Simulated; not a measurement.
**Run report: LaMg3, single-point calculation**

LaMg3 (P4/mmm, 4 atoms in the cell), computed with DFT, r2SCAN, plane waves, PAW, no spin polarisation.

The structure derives from a Materials Project entry. Figures and captions count atoms from 1; the log counts them from 0 in places.

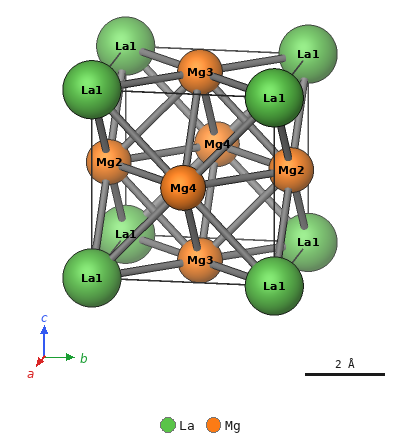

The structure (ball-and-stick view of the cell of the calculation, seen slightly off an axis; atoms are numbered from 1 in the order of the input). An atom can appear more than once, as a periodic image. Near neighbours in the periodic cell (some may lie outside the picture): La has 12 Mg at 3.36 to 3.44 Å; Mg has 4 La at 3.36 to 3.44 Å and 8 Mg at 3.36 to 3.44 Å.

## The input
```yaml
crystal:
  lattice:
    - [4.7526528743, 0.0, 0.0]
    - [0.0, 4.7526528743, 0.0]
    - [0.0, 0.0, 4.9668648686]
  atoms:
    - { symbol: La, position: [0.0, 0.0, 0.0] }
    - { symbol: Mg, position: [0.5, 0.0, 0.5] }
    - { symbol: Mg, position: [0.5, 0.5, 0.0] }
    - { symbol: Mg, position: [0.0, 0.5, 0.5] }
basis:
  ecutwfc: 500
  ecutrho_ratio: 8
kpoints:
  mp_grid: { grid: [8, 8, 8] }
hamiltonian:
  xc: r2scan
scf:
  occupations: { method: gaussian, width: 0.05 }
output:
  forces: true
  stress: true
  write_density: true
  write_potential: true
  elf: true
  volumetric_format: npy
```

Launch command:
```bash
dft run input.yaml --threads 4 --pin off --max-ram 9216MiB --backend cpu --events-out ev --progress --plain --runs-dir out
```

## Output
```
Engine: dft, aarch64-unknown-linux-gnu
Pseudopotentials: kind: paw
Pseudopotential: La, paw, valence charge 11, recommended cutoff 500 eV (meta_gga), La.paw
Pseudopotential: Mg, paw, valence charge 10, recommended cutoff 500 eV (meta_gga), Mg.paw
Functional definition: r2SCAN
  parameter k0 = 0.174
  parameter k1 = 0.065
  parameter a1 = 4.9479
  exchange = r2scan_x(k0 = k0, k1 = k1, a1 = a1)
  correlation = r2scan_c
Crystal: 4 atoms, lattice volume = 112.190 Å³
Basis set: ecut = 500 eV, 2867 PW (Γ), exchange–correlation on 200×200×216 points (64 copies of the dense FFT grid, shifted against one another)
Bands: 25, of which v1, the nominal top of the filled ones, is band 21 counted from 1 (20 counted from 0)
Symmetry: 16 space group operations
Space group: P4/mmm (ITA 123), of the structure as read, at distance tolerance 4.8e-5 Å
k-points: 75 of 512
Non-local potential: La, projectors of the file, l = 0: 3, l = 1: 2, l = 2: 2, l = 3: 3
Non-local potential: Mg, projectors of the file, l = 0: 3, l = 1: 2, l = 2: 1
PAW form: soft (Blöchl's): semilocal exchange-correlation on the pseudo side does not see the compensation charge
PAW frozen core: La, regenerated for the run's functional (the file was generated under x = pbe(κ = 0.804, μ = 0.2195149727645171), c = pbe(β = 0.06672455060314922))
PAW frozen core: Mg, regenerated for the run's functional (the file was generated under x = pbe(κ = 0.804, μ = 0.2195149727645171), c = pbe(β = 0.06672455060314922))
PAW one-centre angular grid: La, 974 points (default); XC on 160 Gauss nodes
PAW one-centre angular grid: Mg, 302 points (default); XC on 224 Gauss nodes
Initial density: superposition of atomic densities (neutral atoms: chi_scale 0, normalization atom), corrected by the library's trained network
Initial wavefunctions: pseudopotential atomic-orbital guess
Functional: x = r2scan, c = r2scan; τ floored in thin density (d = 2e-4 eV/Å³)
SCF iter   1: F=—  HF=-12043.950594 eV  |F-HF|=—  |Δ(HF+E_count)|=         —  Δρ=7.06e-3  dr2=4.52e-2  dr2_τ=2.91e-3  ethr=1.77e-3  ⟨swp⟩=5.9  Hψ=7696  notcnv=0
preconditioner: auto → Kerker (q_TF=auto, 2.307 Å⁻¹)  [metal: Δε(μ)=0.004 eV  Ē_g=3.490 eV  σ=0.050 eV  W_gap=0.04  n_scr=26 (ndim 8)  ℏωp=10.5 eV  f_vac=0.000  D(μ)=4.47/eV (n_scr^D=32)]
SCF iter   2: F=—  HF=-12044.010955 eV  |F-HF|=—  |Δ(HF+E_count)|=   6.04e-2  Δρ=3.52e-3  dr2=1.75e-2  dr2_τ=2.79e-4  ethr=1.10e-4  ⟨swp⟩=3.7  Hψ=4391  notcnv=0  defer=23
SCF iter   3: F=—  HF=-12044.010319 eV  |F-HF|=—  |Δ(HF+E_count)|=   6.35e-4  Δρ=9.93e-4  dr2=1.91e-3  dr2_τ=4.84e-5  ethr=4.26e-5  ⟨swp⟩=3.3  Hψ=3149  notcnv=0  defer=23
SCF iter   4: F=—  HF=-12044.010691 eV  |F-HF|=—  |Δ(HF+E_count)|=   3.71e-4  Δρ=3.06e-4  dr2=1.81e-4  dr2_τ=2.99e-6  ethr=4.66e-6  ⟨swp⟩=2.2  Hψ=2634  notcnv=0  defer=23
SCF iter   5: F=—  HF=-12044.010791 eV  |F-HF|=—  |Δ(HF+E_count)|=   1.01e-4  Δρ=8.15e-5  dr2=1.35e-5  dr2_τ=5.73e-8  ethr=4.42e-7  ⟨swp⟩=2.0  Hψ=2467  notcnv=0  defer=23
SCF iter   6: F=—  HF=-12044.010813 eV  |F-HF|=—  |Δ(HF+E_count)|=   2.20e-5  Δρ=3.83e-5  dr2=2.95e-6  dr2_τ=7.53e-9  ethr=3.30e-8  ⟨swp⟩=2.1  Hψ=2364  notcnv=0  defer=23
SCF iter   7: F=—  HF=-12044.010821 eV  |F-HF|=—  |Δ(HF+E_count)|=   8.11e-6  Δρ=1.25e-5  dr2=3.22e-7  dr2_τ=5.68e-9  ethr=7.20e-9  ⟨swp⟩=2.5  Hψ=2250  notcnv=0  defer=23
SCF iter   8: F=-12044.010822 eV  HF=-12044.010822 eV  |F-HF|=1.27e-8  |Δ(HF+E_count)|=   9.08e-7  Δρ=3.71e-6  dr2=1.73e-8  dr2_τ=4.48e-10  ethr=2.44e-10  ⟨swp⟩=13.2  Hψ=15584  notcnv=0
SCF 1 converged in 8 iterations: F = -12044.010822 eV  dr2 = 1.73e-8
  Residual-converged pass: ⟨swp⟩=1.0  Hψ=2175  notcnv=0  max |occ|·‖R‖ = 7.0e-9 eV (tolerance 1.0e-8 eV)  dr2=1.73e-8  dr2_τ=4.48e-10  dr2_onsite=3.58e-9  max |Δocc| = 1.6e-10
  greatest PAW one-centre occupation: 1.000 electrons in one spin orbital (limit 2), on the Mg atom at site 2 (counted from 0), in its partial waves of l = 0
```

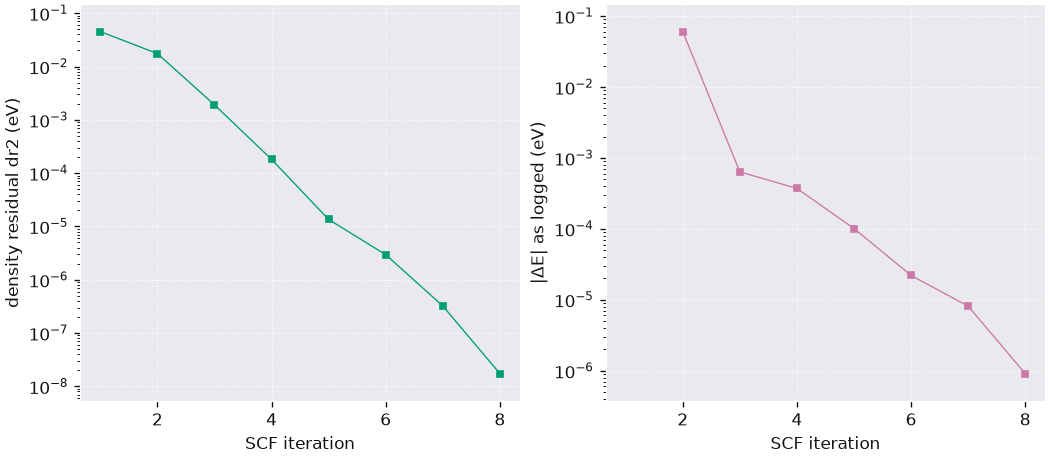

Convergence of the self-consistent field: density residual dr2 and size of the energy change against the SCF iteration. The residual falls at every step.

```
SCF converged after 8 iterations
Free energy (F): -12044.010822 eV
Harris-Foulkes:  -12044.010822 eV  (|F-HF|=1.27e-8)
Internal energy: -12044.005128 eV  (E = F + TS)
E sigma→0 (E₀):  -12044.007975 eV
Entropy (-TS):   -0.005694 eV (-1.424 meV/atom)
Fermi energy:    6.713455 eV
--- Per-component energies (eV) ---
  E_band       = -1171.067147
  E_kinetic    = 413.854043
  E_local      = -5332.761148  (includes V_loc(G=0)·N_el)
  E_nonlocal   = 380.649949
  E_hartree    = 1908.897246
  E_xc         = -210.191498
  E_vxc        = -273.962216  (∫ρ·V_xc dr)
  E_paw        = -6325.709444  (= ΣΔE_a)
  E_vpaw       = -192.428067  (= ΣTr[D̂ρ^β])
  E_aug_tail   = -0.000000  (compensation charges beyond the density's cutoff)
  E_vtau       = 15.784331  (kinetic-family band-sum trace: ∫τ·v_τ [+ j·A + Jᵃ·Aᵃ] dr)
  E_ewald      = -2878.734163
  E_core_change = -0.010112  (= ΣΔE_core)
  E_smearing   = -0.005694  (= −TS)
  E_closure    = -0.000000  (closes the sum)
  Σ components = -12044.010822   (vs F -12044.010822, Δ=0.00e0)
--- Forces (eV/Å), atoms counted from 1 ---
  atom   1  La    -0.00000000    -0.00000000     0.00000000
  atom   2  Mg    -0.00000000     0.00000000     0.00000000
  atom   3  Mg     0.00000000    -0.00000000     0.00000000
  atom   4  Mg     0.00000000    -0.00000000     0.00000000
  max |Σ_I F_I| component: 1.22e-28 eV/Å
--- Stress (GPa, compression-positive) ---
        0.345965       0.000000       0.000000
        0.000000       0.345965       0.000000
        0.000000       0.000000       0.156098
  P = ⅓ Tr σ = 0.2827 GPa (2.827 kbar)
--- Band table (eV; the first three rows and the last of 75) ---
  k-point 0: bands = ["-71.8981", "-71.8971", "-71.8804", "-37.0061", "-37.0061", "-36.9934", "-36.9927", "-36.9927", "-36.9902", "-36.9827", "-36.9827", "-36.9717", "-27.1390", "-10.4198", "-10.4014", "-10.4014", "0.9180", "5.4552", "5.6635", "7.1319", "7.5471", "7.5471", "8.6607", "8.6607", "8.7483"]
  k-point 1: bands = ["-71.8981", "-71.8971", "-71.8804", "-37.0060", "-37.0060", "-36.9932", "-36.9927", "-36.9927", "-36.9902", "-36.9828", "-36.9828", "-36.9719", "-27.1386", "-10.4317", "-10.4006", "-10.4006", "1.0415", "5.1855", "5.7233", "7.1530", "7.3702", "7.3702", "8.5905", "8.5905", "8.7059"]
  k-point 2: bands = ["-71.8981", "-71.8971", "-71.8804", "-37.0058", "-37.0058", "-36.9928", "-36.9926", "-36.9926", "-36.9903", "-36.9830", "-36.9830", "-36.9724", "-27.1377", "-10.4602", "-10.3986", "-10.3986", "1.4007", "4.4571", "5.8843", "7.0444", "7.0444", "7.4936", "8.5755", "8.5839", "8.5839"]
  k-point 74: bands = ["-71.8976", "-71.8976", "-71.8804", "-37.0101", "-37.0000", "-36.9985", "-36.9930", "-36.9930", "-36.9891", "-36.9815", "-36.9815", "-36.9722", "-27.1286", "-10.4901", "-10.4901", "-10.4669", "4.4060", "4.5012", "4.5012", "5.2603", "6.6772", "6.8633", "6.8633", "8.9686", "8.9686"]
```

## File rho_z.tsv
```
# z_ang	rho[e/angstrom^3]
# format = dft-planar-average/11
# lattice	4.752652874	0.000000000	0.000000000
# lattice	0.000000000	4.752652874	0.000000000
# lattice	0.000000000	0.000000000	4.966864869
# sites	4
# site	57	0.000000000	0.000000000	0.000000000
# site	12	2.376326437	0.000000000	2.483432434
# site	12	2.376326437	2.376326437	0.000000000
# site	12	0.000000000	2.376326437	2.483432434
0.000000	8.738314e-1
0.091979	8.365682e-1
0.183958	7.369580e-1
0.275937	6.053952e-1
0.367916	4.757900e-1
0.459895	3.710896e-1
0.551874	2.971639e-1
0.643853	2.470120e-1
0.735832	2.101798e-1
0.827811	1.798786e-1
0.919790	1.542174e-1
1.011769	1.335434e-1
1.103748	1.179632e-1
1.195727	1.069060e-1
1.287706	9.947332e-2
1.379685	9.478448e-2
1.471664	9.222403e-2
1.563643	9.163741e-2
1.655622	9.345720e-2
1.747601	9.993622e-2
1.839580	1.194888e-1
1.931559	1.705181e-1
2.023538	2.773413e-1
2.115517	4.551958e-1
2.207495	6.917930e-1
2.299474	9.399361e-1
2.391453	1.130625e0
2.483432	1.202379e0
2.575411	1.130625e0
2.667390	9.399361e-1
2.759369	6.917930e-1
2.851348	4.551958e-1
2.943327	2.773413e-1
3.035306	1.705181e-1
3.127285	1.194888e-1
3.219264	9.993622e-2
3.311243	9.345720e-2
3.403222	9.163741e-2
3.495201	9.222403e-2
3.587180	9.478448e-2
3.679159	9.947332e-2
3.771138	1.069060e-1
3.863117	1.179632e-1
3.955096	1.335434e-1
4.047075	1.542174e-1
4.139054	1.798786e-1
4.231033	2.101798e-1
4.323012	2.470120e-1
4.414991	2.971639e-1
4.506970	3.710896e-1
4.598949	4.757900e-1
4.690928	6.053952e-1
4.782907	7.369580e-1
4.874886	8.365682e-1
```

## File v_z.tsv
```
# z_ang	v_es[eV]	v_tot[eV]
# format = dft-planar-average/11
# xc	r2scan
# density_cutoff_ev	4000
# datasets	La=:simpson_from_first_knot:soft:shift=0	Mg=:simpson_from_first_knot:soft:shift=0
# lattice	4.752652874	0.000000000	0.000000000
# lattice	0.000000000	4.752652874	0.000000000
# lattice	0.000000000	0.000000000	4.966864869
# sites	4
# site	57	0.000000000	0.000000000	0.000000000
# site	12	2.376326437	0.000000000	2.483432434
# site	12	2.376326437	2.376326437	0.000000000
# site	12	0.000000000	2.376326437	2.483432434
0.000000	-4.129473e0	-1.508464e1
0.091979	-3.998759e0	-1.493520e1
0.183958	-3.599264e0	-1.447964e1
0.275937	-2.923221e0	-1.368870e1
0.367916	-1.987352e0	-1.255896e1
0.459895	-8.442416e-1	-1.116629e1
0.551874	4.281152e-1	-9.611275e0
0.643853	1.740044e0	-7.979264e0
0.735832	3.002809e0	-6.388933e0
0.827811	4.144768e0	-4.947232e0
0.919790	5.117218e0	-3.721109e0
1.011769	5.885056e0	-2.712355e0
1.103748	6.452662e0	-1.931993e0
1.195727	6.839990e0	-1.383901e0
1.287706	7.061785e0	-1.102419e0
1.379685	7.129266e0	-9.880150e-1
1.471664	7.053263e0	-1.009845e0
1.563643	6.848136e0	-1.236468e0
1.655622	6.506437e0	-1.538486e0
1.747601	5.986829e0	-2.064649e0
1.839580	5.235562e0	-2.899399e0
1.931559	4.230520e0	-4.068765e0
2.023538	3.013968e0	-5.497472e0
2.115517	1.697477e0	-7.029212e0
2.207495	4.371417e-1	-8.477069e0
2.299474	-6.032348e-1	-9.600290e0
2.391453	-1.286762e0	-1.033055e1
2.483432	-1.524679e0	-1.057937e1
2.575411	-1.286762e0	-1.033055e1
2.667390	-6.032348e-1	-9.600290e0
2.759369	4.371417e-1	-8.477069e0
2.851348	1.697477e0	-7.029212e0
2.943327	3.013968e0	-5.497472e0
3.035306	4.230520e0	-4.068765e0
3.127285	5.235562e0	-2.899399e0
3.219264	5.986829e0	-2.064649e0
3.311243	6.506437e0	-1.538486e0
3.403222	6.848136e0	-1.236468e0
3.495201	7.053263e0	-1.009845e0
3.587180	7.129266e0	-9.880150e-1
3.679159	7.061785e0	-1.102419e0
3.771138	6.839990e0	-1.383901e0
3.863117	6.452662e0	-1.931993e0
3.955096	5.885056e0	-2.712355e0
4.047075	5.117218e0	-3.721109e0
4.139054	4.144768e0	-4.947232e0
4.231033	3.002809e0	-6.388933e0
4.323012	1.740044e0	-7.979264e0
4.414991	4.281152e-1	-9.611275e0
4.506970	-8.442416e-1	-1.116629e1
4.598949	-1.987352e0	-1.255896e1
4.690928	-2.923221e0	-1.368870e1
4.782907	-3.599264e0	-1.447964e1
4.874886	-3.998759e0	-1.493520e1
```

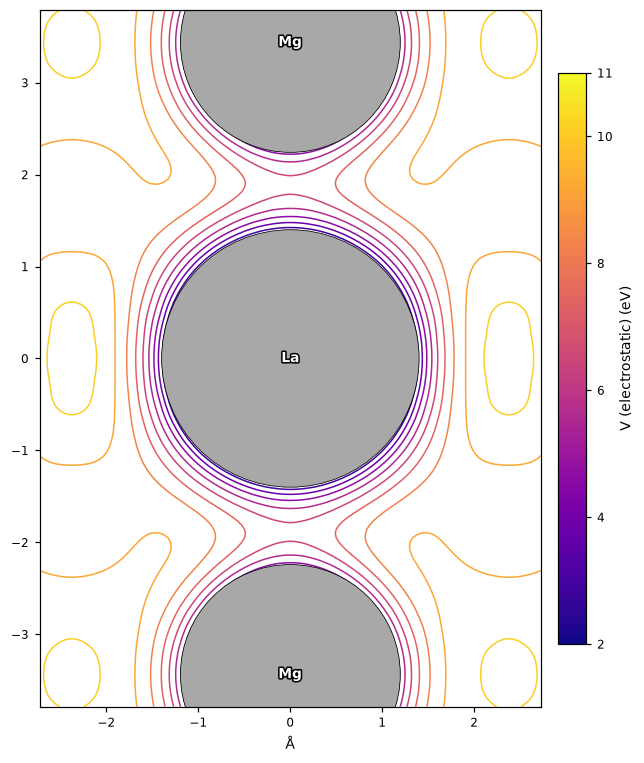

Electrostatic potential (local pseudopotential plus Hartree) felt by an electron on the (101) plane of the conventional cell. Grey discs, where drawn, cover atomic cores. Outside the cores the potential energy rises away from the atoms and is highest about 2.4 Å from the nearest atoms; outside the discs it spans about 8 eV, and its zero is arbitrary. In a PAW calculation such maps are meaningful between the atoms, not at the nuclei.

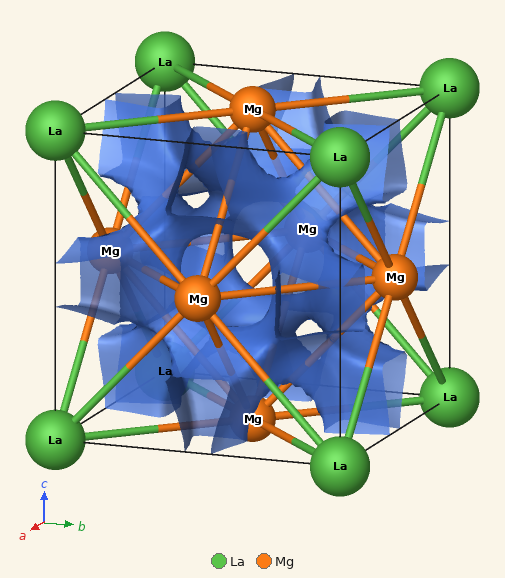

Isosurface of the ELF at 0.5 (blue), seen slightly off an axis. Core shells and regions of very low density are left out. Sticks mark near contacts. The outline is the cell set on symmetry axes. Along the contacts the grid gives the following. La–Mg (3.36 Å): the ELF is about 0.10 at the midpoint; no localised pair between them. Mg–Mg (3.36 Å): the ELF peaks at about 0.65 between the atoms.

## Results in brief

```json
{"quantity": "outcome", "value": "converged"}
{"quantity": "space group (tolerance 0.01 Å)", "value": "P4/mmm (123)"}
{"quantity": "electrons treated", "value": "41"}
{"quantity": "free energy", "value": "−12044.0108 eV"}
{"quantity": "Fermi energy", "value": "6.713 eV"}
{"quantity": "pressure", "value": "0.28 GPa"}
{"quantity": "largest force (length of the vector)", "value": "under 0.001 eV/Å"}
{"quantity": "hardware", "value": "4 threads of Arm Neoverse V1, 24 GiB of memory available, shared host"}
{"quantity": "wall time", "value": "13 s (CPU time 49 s)"}
{"quantity": "peak memory", "value": "1.2 GiB"}
```

## Remarks

Settings chosen away from the usual ones: basis.ecutrho_ratio = 8.
